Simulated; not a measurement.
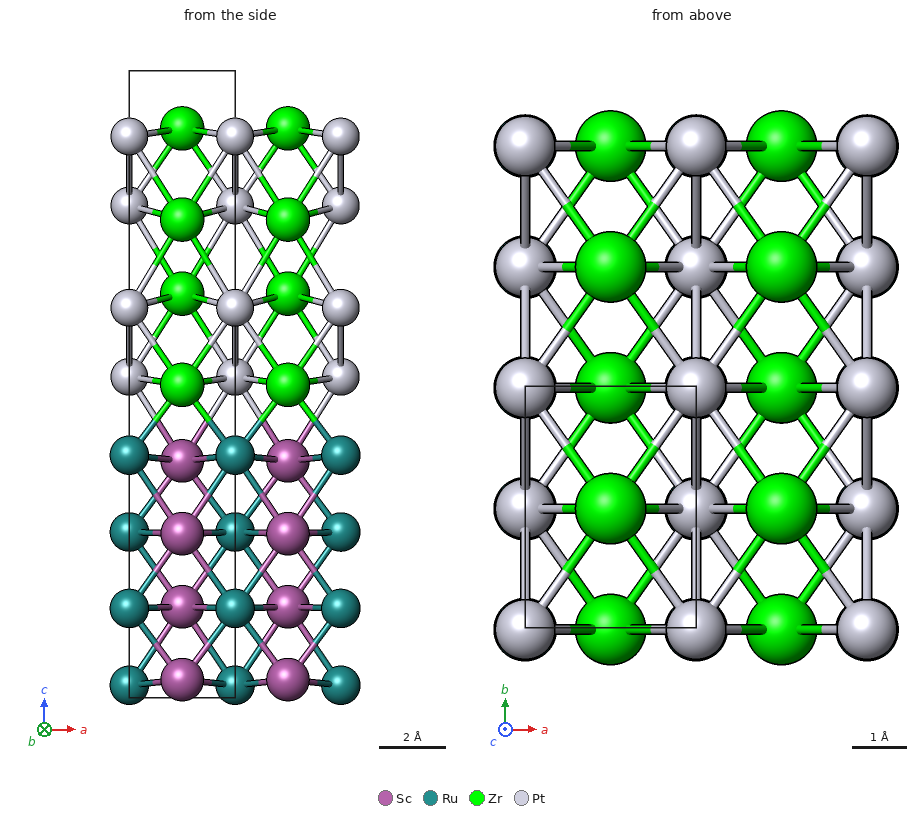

A ball-and-stick picture of a periodic stack of two materials, seen from the side and from above; the box is the simulation cell in a reduced setting, and 2×2 cells are drawn in the plane (a layer on the cell's face shows at both ends).

Q: Give the two components and their Miller indices.

A: ScRu (1 1 0) (Pm-3m, 8 atoms) and ZrPt (1 1 0) (Pm-3m, 8 atoms).

Q: Give the in-plane cell and the period of the stack.

A: The in-plane vectors are 3.21 and 4.54 Å long, those of ScRu, to which ZrPt is strained; the stack repeats after 19.0 Å.

The atoms and the stacking vector were relaxed with DFT PBE, scalar-relativistic, plane waves, PAW, the in-plane cell held. The two parents, named as they started, are listed structures, not always the stable forms, and thin layers can change their stacking on relaxation.

The PBE cell relaxation behind this (16 atoms in its input) needed 14 min of wall time on 2 threads (processor not recorded). Command: `dft run input.yaml --threads 2 --pin off --max-ram 6144MiB --backend cpu --events-out ev --progress --plain --runs-dir out`. The program was a development build.
